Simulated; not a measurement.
# Vibrational spectrum of crystalline Al₂Cu

Khatyrkite (Al₂Cu, space group I4/mcm, No. 140), a = 6.083 Å and c = 4.833 Å. The plot shows phonons computed with PBE by linear response on a 4 × 4 × 4 mesh of wavevectors (a plane-wave cutoff of 420 eV and 8 × 8 × 8 k-points), at the computed lattice constants. The density of states beside it is slightly smoothed. Dots mark the points of the path between which the lines are smooth curves.

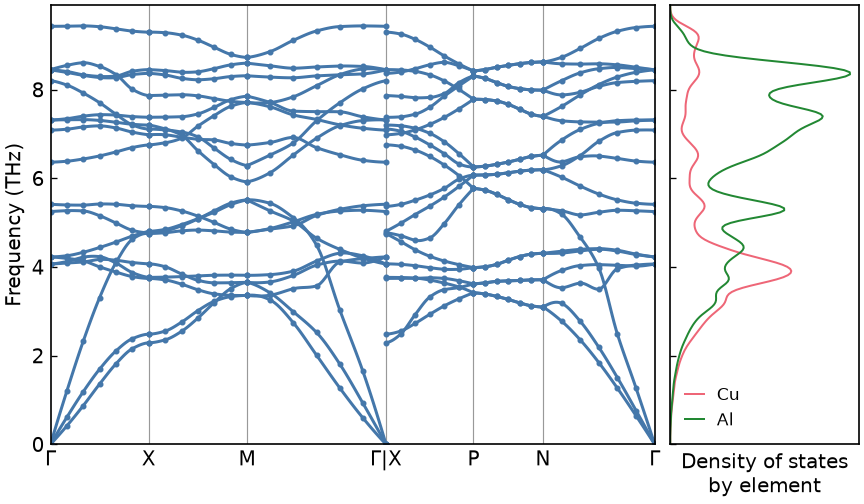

## Exercises

1. How many atoms does the primitive cell hold, judging by the number of branches?
2. What is the highest frequency on the path, in THz and in meV?

## Answers

1. Six: there are 18 branches, three for each atom.
2. 9.44 THz, which is 39.0 meV.

Cost of the run (DFPT phonons and electron-phonon coupling, PBE, Al2Cu, 6 atoms, k-mesh 8×8×8, cutoff 420 eV, q-mesh 4×4×4, dense mesh 16×16×16): 6.6 min of wall time on 1 × NVIDIA GB200 (shared by up to 2 runs) with 16 threads of Arm Neoverse V2, shared host.
